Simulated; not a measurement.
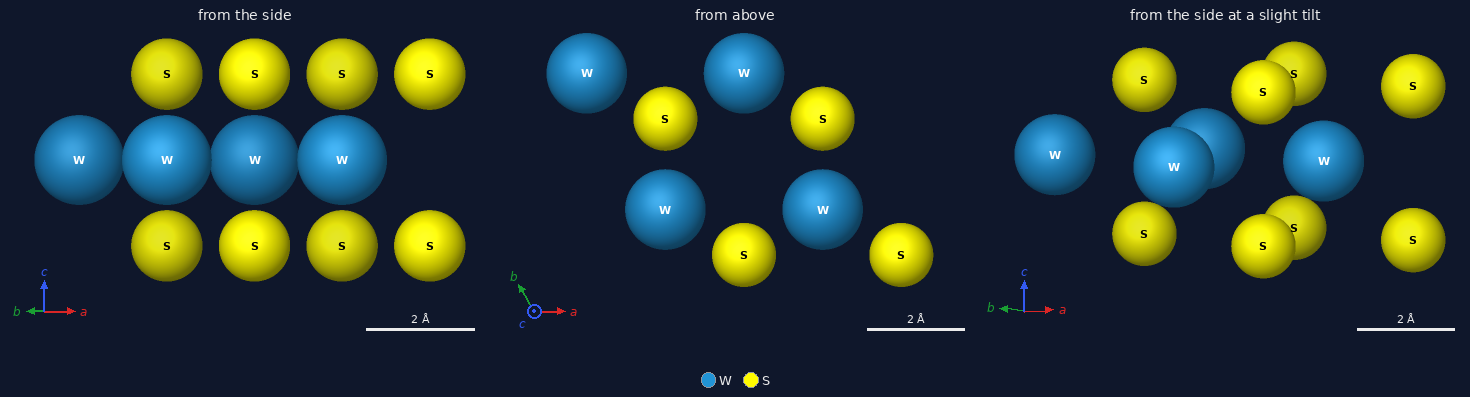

A spheres-only picture of a periodic sheet, seen from the side, from above and from the side at a slight tilt. The surface normal points up in side views; the vacuum is left out. 2×2 cells are drawn in the plane, with atoms at the edges repeated.

The cell holds 1 W, 2 S.

Q: Which elements lie outermost on each side?

A: The top face ends in S, the bottom face in S. The two faces are alike.

Q: Estimate the thickness.

A: About 3.2 Å from the lowest to the highest atom.

Q: State the number of planes and their content from above.

A: Three planes: S / W / S.

The structure was taken from a structure listed in the Materials Project. The cell was then strained or its atoms displaced on purpose. It was the input of a calculation with the program.

At this level of theory the run's own cell isn't at rest (stretched, at -5 GPa and forces up to 1.4 eV/Å), so its distances can differ from those at equilibrium, the more so the softer the solid.

The PBEsol+D3(BJ) single point behind this (3 atoms in its input) took 9.2 s of wall time on one thread of Arm Neoverse V1, with a peak memory of 0.37 GiB. The host was shared with other jobs. The program was a development build.
